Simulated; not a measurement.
# ZnSe (Stilleite, F-43m): phonons and vibrational spectra

Aim: the phonons of ZnSe (Stilleite, F-43m) at a cell relaxed beforehand at this level. After the zone centre comes a 4×4×4 q mesh on a 12×12×12 k mesh.

Method: DFT LDA, scalar-relativistic, plane waves, PAW.

## (1) Set-up

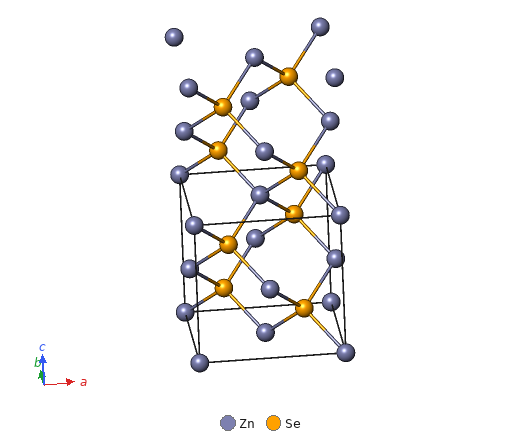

The cell as given, slightly off an axis (zinc blue, selenium orange). 1×1×2 cells are drawn. This picture shows the conventional cell, with its axes. Bonds to atoms that aren't drawn are left out. Some periodic images of atoms are drawn too.

## (2) Modes at Γ

The cell comes from relaxations at this level that are not shown. The zone centre comes first: it holds the modes that light can see, as far as symmetry allows. The response to a homogeneous field gives the Born charges and the dielectric tensor.

input.yaml

```yaml
crystal:
  lattice:
    - [0.0, 2.783768019, 2.783768019]
    - [2.783768019, 0.0, 2.783768019]
    - [2.783768019, 2.783768019, 0.0]
  atoms:
    - { symbol: Zn, position: [0.0, 0.0, 0.0] }
    - { symbol: Se, position: [0.25, 0.25, 0.25] }
kpoints:
  mp_grid: { grid: [12, 12, 12] }
hamiltonian:
  xc: lda
scf:
  occupations: { method: fixed }
output:
  eigenvalues: true
phonons:
  method: dfpt
  dielectric: true
  rigid_motions: translations
```

The run is started by

```
$ dft run input.yaml --threads 4 --pin off --max-ram 7168MiB --backend cpu --events-out ev --progress --plain --runs-dir out
```

Numbers of over 12 decimals in the logs are rounded to 6 here.

What it wrote:

```text
Engine: dft, aarch64-unknown-linux-gnu
Pseudopotentials: kind: paw
Pseudopotential: Zn, paw, valence charge 12, recommended cutoff 420 eV (normal), Zn.paw
Pseudopotential: Se, paw, valence charge 16, recommended cutoff 420 eV (normal), Se.paw
Functional definition: SPW92
  exchange = slater_x
  correlation = pw_c
Crystal: 2 atoms, lattice volume = 43.145 Å³
Basis set: ecut = 420 eV, 869 PW (Γ), exchange–correlation on 54×54×54 points (8 copies of the dense FFT grid, shifted against one another)
Bands: 18, of which v1, the nominal top of the filled ones, is band 14 counted from 1 (13 counted from 0)
Symmetry: 24 space group operations
k-points: 280 of 1728 (irreducible under 4 space group operations, time reversal used)
Non-local potential: Zn, projectors of the file, l = 0: 2, l = 1: 2, l = 2: 3, l = 3: 1
Non-local potential: Se, projectors of the file, l = 0: 2, l = 1: 2, l = 2: 3, l = 3: 1
PAW form: soft (Blöchl's): semilocal exchange-correlation on the pseudo side does not see the compensation charge
PAW frozen core: Zn, regenerated for the run's functional, and the local potential with it (the file was generated under x = pbe(κ = 0.804, μ = 0.219515), c = pbe(β = 0.066725))
PAW frozen core: Se, regenerated for the run's functional, and the local potential with it (the file was generated under x = pbe(κ = 0.804, μ = 0.219515), c = pbe(β = 0.066725))
PAW one-centre angular grid: Zn, 590 points (default); XC on 64 Gauss nodes
PAW one-centre angular grid: Se, 590 points (default); XC on 64 Gauss nodes
Initial density: superposition of atomic densities (neutral atoms: chi_scale 0, normalization atom), corrected by the library's trained network
Initial wavefunctions: pseudopotential atomic-orbital guess
Functional: x = slater, c = lda
SCF iter   1: F=—  HF=-8630.853637 eV  |F-HF|=—  |Δ(HF+E_count)|=         —  Δρ=5.41e-3  dr2=7.10e-3  ethr=1.77e-3  ⟨swp⟩=5.0  Hψ=23217  notcnv=0  defer=527
preconditioner: auto → none  [insulator: Δε(μ)=1.216 eV  Ē_g=12.125 eV  n_scr=14 (ndim 8)  ℏωp=24.0 eV  f_vac=0.102  ε∞_Penn≈4.9]
SCF iter   2: F=—  HF=-8630.851445 eV  |F-HF|=—  |Δ(HF+E_count)|=   2.19e-3  Δρ=2.03e-3  dr2=8.69e-4  ethr=2.53e-5  ⟨swp⟩=2.0  Hψ=10103  notcnv=0  defer=550
SCF iter   3: F=—  HF=-8630.851340 eV  |F-HF|=—  |Δ(HF+E_count)|=   1.05e-4  Δρ=1.46e-3  dr2=4.00e-4  ethr=3.10e-6  ⟨swp⟩=2.0  Hψ=7854  notcnv=0  defer=550
SCF iter   4: F=—  HF=-8630.851234 eV  |F-HF|=—  |Δ(HF+E_count)|=   1.06e-4  Δρ=2.58e-4  dr2=2.33e-5  ethr=1.43e-6  ⟨swp⟩=2.0  Hψ=7846  notcnv=0  defer=549
SCF iter   5: F=—  HF=-8630.851224 eV  |F-HF|=—  |Δ(HF+E_count)|=   9.53e-6  Δρ=2.05e-5  dr2=1.87e-7  ethr=8.31e-8  ⟨swp⟩=2.0  Hψ=7319  notcnv=0
SCF iter   6: F=—  HF=-8630.851224 eV  |F-HF|=—  |Δ(HF+E_count)|=   2.49e-7  Δρ=5.05e-6  dr2=6.88e-9  ethr=6.68e-10  ⟨swp⟩=2.0  Hψ=8968  notcnv=0
SCF iter   7: F=—  HF=-8630.851224 eV  |F-HF|=—  |Δ(HF+E_count)|=   1.37e-8  Δρ=2.15e-6  dr2=8.37e-10  ethr=2.46e-11  ⟨swp⟩=2.0  Hψ=8984  notcnv=0
SCF iter   8: F=—  HF=-8630.851224 eV  |F-HF|=—  |Δ(HF+E_count)|=  3.44e-10  Δρ=2.53e-7  dr2=2.31e-11  ethr=1.00e-12  ⟨swp⟩=6.3  Hψ=31922  notcnv=0
SCF iter   9: F=-8630.851224 eV  HF=-8630.851224 eV  |F-HF|=9.09e-12  |Δ(HF+E_count)|=  7.82e-11  Δρ=5.18e-8  dr2=7.95e-13  ethr=1.00e-12  ⟨swp⟩=6.3  Hψ=23577  notcnv=0
SCF 1 converged in 9 iterations: F = -8630.851224 eV  dr2 = 7.95e-13
  greatest PAW one-centre occupation: 1.000 electrons in one spin orbital (limit 2), on the Se atom at site 1 (counted from 0), in its partial waves of l = 2
NSCF: frozen V_eff on 1 k-points
DFPT response loops at Γ: preconditioner auto → none (the input reference at scf.mixing.eps_inf says where Resta's filter doesn't serve); β = 0.50; Broyden in place of MSR1
── the response to a field inside a basis, on 14×14×14 k-points: an SCF that follows is theirs, and a resumed run solves both again ──
Bands: 15, of which v1, the nominal top of the filled ones, is band 14 counted from 1 (13 counted from 0)
k-points: 280
Initial density: handed on by an earlier stage of this run
Initial wavefunctions: pseudopotential atomic-orbital guess (no wavefunctions were taken with the density)
Eigensolver: Dense (280 Hₖ)
SCF iter   1: F=—  HF=-8630.849605 eV  |F-HF|=—  |Δ(HF+E_count)|=         —  Δρ=1.12e-4  dr2=1.67e-6  ethr=1.00e-1
preconditioner: auto → none  [insulator: Δε(μ)=1.342 eV  Ē_g=9.700 eV  n_scr=14 (ndim 8)  ℏωp=24.0 eV  f_vac=0.092  ε∞_Penn≈7.1]
SCF iter   2: F=—  HF=-8630.849603 eV  |F-HF|=—  |Δ(HF+E_count)|=   1.22e-6  Δρ=9.67e-5  dr2=1.72e-6  ethr=5.96e-9
SCF iter   3: F=—  HF=-8630.849604 eV  |F-HF|=—  |Δ(HF+E_count)|=   3.91e-7  Δρ=4.70e-5  dr2=6.09e-7  ethr=5.96e-9
SCF iter   4: F=-8630.849603 eV  HF=-8630.849603 eV  |F-HF|=2.00e-8  |Δ(HF+E_count)|=   4.45e-7  Δρ=1.14e-5  dr2=2.82e-8  ethr=2.18e-9
SCF 1 converged in 4 iterations: F = -8630.849603 eV  dr2 = 2.82e-8
DFPT response loops at Γ: mixed as the last ones told, above
WARN: field response: ε∞ stands inside a basis, on 14×14×14 points; the force constants stand on the 12×12×12 k-mesh, whose period is 12.18 times the interband length at k = (0.0000, 0.0000, 0.0000), direct gap 1.250 eV, under 14: take them and everything formed from them as unconverged, and compare with a denser kpoints.mp_grid
SCF converged after 9 iterations
Free energy (F): -8630.851224 eV
Harris-Foulkes:  -8630.851224 eV  (|F-HF|=9.09e-12)
Internal energy: -8630.851224 eV  (E = F + TS)
E sigma→0 (E₀):  -8630.851224 eV
Fermi energy:    7.206657 eV
--- Per-component energies (eV) ---
  E_band       = -377.512951
  E_kinetic    = 252.130616
  E_local      = -4322.921311  (includes V_loc(G=0)·N_el)
  E_nonlocal   = 27.333805
  E_hartree    = 2001.361462
  E_xc         = -239.796843
  E_vxc        = -152.902658  (∫ρ·V_xc dr)
  E_paw        = -3582.886812  (= ΣΔE_a)
  E_vpaw       = -183.875314  (= ΣTr[D̂ρ^β])
  E_aug_tail   = -0.000959  (compensation charges beyond the density's cutoff)
  E_ewald      = -2769.845685
  E_core_change = 3.774504  (= ΣΔE_core)
  E_smearing   = -0.000000  (= −TS)
  E_closure    = 0.000000  (closes the sum)
  Σ components = -8630.851224   (vs F -8630.851224, Δ=0.00e0)
--- Band table (eV; the first three rows and the last of 280) ---
  k-point 0: bands = [... 10 lower, 0.7523, 7.2067, 7.2067, 7.2067, 8.4569, 12.9063, 12.9063, 12.9063]
  k-point 1: bands = [... 10 lower, 0.7513, 6.4016, 7.1272, 7.1272, 9.1024, 12.8409, 13.0378, 13.0378]
  k-point 2: bands = [... 10 lower, 0.7500, 5.1673, 6.9256, 6.9256, 9.7479, 13.0111, 13.3378, 13.3378]
  k-point 279: bands = [... 10 lower, 1.0983, 2.1941, 4.1828, 4.2512, 12.5562, 12.9005, 14.1378, 14.7695]
--- Phonons (Γ-DFPT): 2 representative perturbations + reference, on 280 of 1728 k-points (Σ response iterations 6) ---
  k mesh reduced under 4 symmetry operations, with k and −k counted as one. Each operation leaves every solved perturbation unchanged. A smaller set is not considered because the run solves the response to a homogeneous field
  ASR residual: 8.518e-5 → 0.000e0 eV/Å²; symmetrization residual: 2.987e-6 eV/Å²
  ASR residual per site (eV/Å²): 8.52e-5 5.92e-5
  Γ frequencies (cm⁻¹): 0.00 0.00 0.00 217.86 217.86 217.86
  ε∞ (high-frequency dielectric tensor):
        7.518602    -0.000000     0.000000
       -0.000000     7.518602     0.000000
        0.000000     0.000000     7.518602
  ε⁰ (static dielectric tensor: ions relaxed, cell fixed):
       10.133547     0.000000     0.000000
        0.000000    10.133547    -0.000000
        0.000000    -0.000000    10.133547
  ε⁰ − ε∞ (ionic part):
        2.614945     0.000000    -0.000000
        0.000000     2.614945    -0.000000
       -0.000000    -0.000000     2.614945
  softest optical mode at Γ: 217.86 cm⁻¹; the repairs (sum rule, projections) moved no ω² at Γ by more than (0.65 cm⁻¹)²
  Born effective charges Z* (e; rows j = field, columns β = displacement):
    site 0:
         1.97292    0.00000    0.00000
         0.00000    1.97292   -0.00000
        -0.00000    0.00000    1.97292
    site 1:
        -1.97292   -0.00000   -0.00000
        -0.00000   -1.97292    0.00000
         0.00000   -0.00000   -1.97292
  Z* charge neutrality: 4.442e-4 e pre-enforcement
  solved inside a basis spanned on kpoints, on 14×14×14 k-points transformed towards the longest dipole: ε∞ is read to err by 2.0e-2, Z* by 1.7e-2 e (field_mesh: kpoints solves on kpoints); Z* is corrected for what the basis lacks
  optical modes at Γ without the LO–TO term, one row a degenerate level:
      ω (cm⁻¹)  modes    IR ((D/Å)²/amu)
        217.86      3             7.5320
  optical modes at Γ + LO–TO along q̂ = [1.0000, 0.0000, 0.0000]:
      ω (cm⁻¹)  modes    IR ((D/Å)²/amu)
        217.86      2             5.0213
        252.92      1             2.5107
  optical modes at Γ + LO–TO along q̂ = [0.0000, 1.0000, 0.0000]:
      ω (cm⁻¹)  modes    IR ((D/Å)²/amu)
        217.86      2             5.0213
        252.92      1             2.5107
  optical modes at Γ + LO–TO along q̂ = [0.0000, 0.0000, 1.0000]:
      ω (cm⁻¹)  modes    IR ((D/Å)²/amu)
        217.86      2             5.0213
        252.92      1             2.5107
```

Run time: 56 s. Hardware: 4 threads of Arm Neoverse V1, shared host; peak memory 1.3 GiB.

In the SCF lines HF is the Harris–Foulkes energy and dr2 the Hartree energy of the density residual, in eV; the loop may stop once dr2 is under the threshold and the program's other checks hold. Hψ counts applications of the Hamiltonian.

This step gave:

```
gap on the k-mesh                                       : 1.250 eV
volume per atom                                         : 21.57 Å³
sum-rule residual before enforcement                    : 8.52e-5 eV/Å²
miss of the charge sum rule                             : 4.44e-4 e
estimated error of the dielectric tensor                : 0.02024
estimated error of the Born charges                     : 0.01687 e
point group                                             : -43m
highest optical mode at the zone centre (no LO-TO term) : 217.9 cm⁻¹
lowest optical zone-centre mode                         : 217.9 cm⁻¹
mean high-frequency dielectric constant                 : 7.519
largest Born charge (third of the trace)                : 1.973 e
mean static dielectric constant                         : 10.13
top of the zone-centre spectrum with the field          : 252.9 cm⁻¹
```

Without the LO-TO term. Patterns of degenerate modes are one choice out of their space. Modes at Γ, with each element's share of the kinetic energy:

| mode | frequency (cm⁻¹) | symmetry | Zn % | Se % |
| --- | --- | --- | --- | --- |
| 1 | 0.0 | acoustic | 45 | 55 |
| 2 | 0.0 | acoustic | 45 | 55 |
| 3 | 0.0 | acoustic | 45 | 55 |
| 4 | 217.9 | T2 | 55 | 45 |
| 5 | 217.9 | T2 | 55 | 45 |
| 6 | 217.9 | T2 | 55 | 45 |

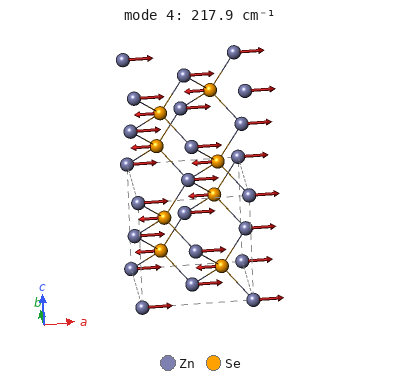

Displacement patterns of mode 4 at Γ; arrows are exaggerated. Bonds to atoms that aren't drawn are left out. 1×1×2 conventional cells are drawn. Some periodic images of atoms are drawn too.

Optical modes at the zone centre, without and with the macroscopic field of the longitudinal modes; each column is sorted by frequency, so a row need not hold one and the same mode. Modes with and without the field, by row:

```
rank among optical modes  no field (cm⁻¹)  q along (1, 0, 0) (cm⁻¹)
                       1            217.9                     217.9
                       2            217.9                     217.9
                       3            217.9                     252.9
```

Born charge (rows field, columns displacement) (e), principal values of the symmetric part by kind of site:

```csv
atom,atoms with these values,low,middle,high,mean
Zn1,1,1.97,1.97,1.97,1.97
Se2,1,-1.97,-1.97,-1.97,-1.97
```

In full for Zn1:

```
1.97 0.00 0.00
0.00 1.97 0.00
0.00 0.00 1.97
```

High-frequency dielectric tensor:

```
7.52 0.00 0.00
0.00 7.52 0.00
0.00 0.00 7.52
```

Static dielectric tensor (ions relaxed, fixed cell):

```
10.13  0.00  0.00
 0.00 10.13  0.00
 0.00  0.00 10.13
```

Transverse modes. Lines of the infrared spectrum (strongest = 100):

```
position (cm⁻¹)  label  relative intensity
            218     T2                 100
```

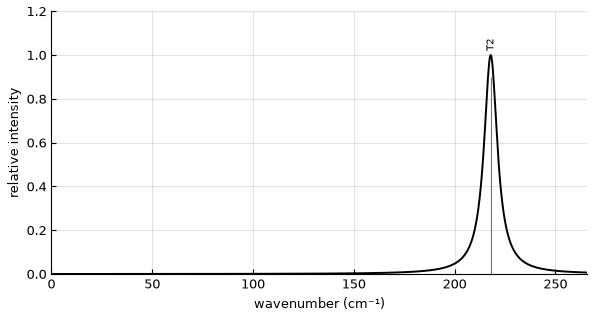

The infrared spectrum, broadened with Lorentzians of width 8 cm⁻¹; bars mark the lines.

Before it was imposed, the acoustic sum rule was missed by 8.5e-5 eV/Å² and the charge sum rule by 4.4e-4 e. Small misses are needed for a sound result but don't prove that mesh and cutoff are converged. The lowest optical mode is real, 218 cm⁻¹.

The log warns of the k mesh: “the force constants stand on the 12×12×12 k-mesh, whose period is 12.18 times the interband length at k = (0.0000, 0.0000, 0.0000), direct gap 1.250 eV, under 14: take them and everything formed from them as unconverged”.

(Continued in part 2 of 2.)

[Logs are printed without paths, hosts, clocks, repeated set-up lines and the standing remarks that a program may print on its own settings, such as how far it seeks lower states.]

[Hosts, paths, dates, database ids (printed as entryN), source tags and the programs' standing remarks are cut or masked in the printed files.]
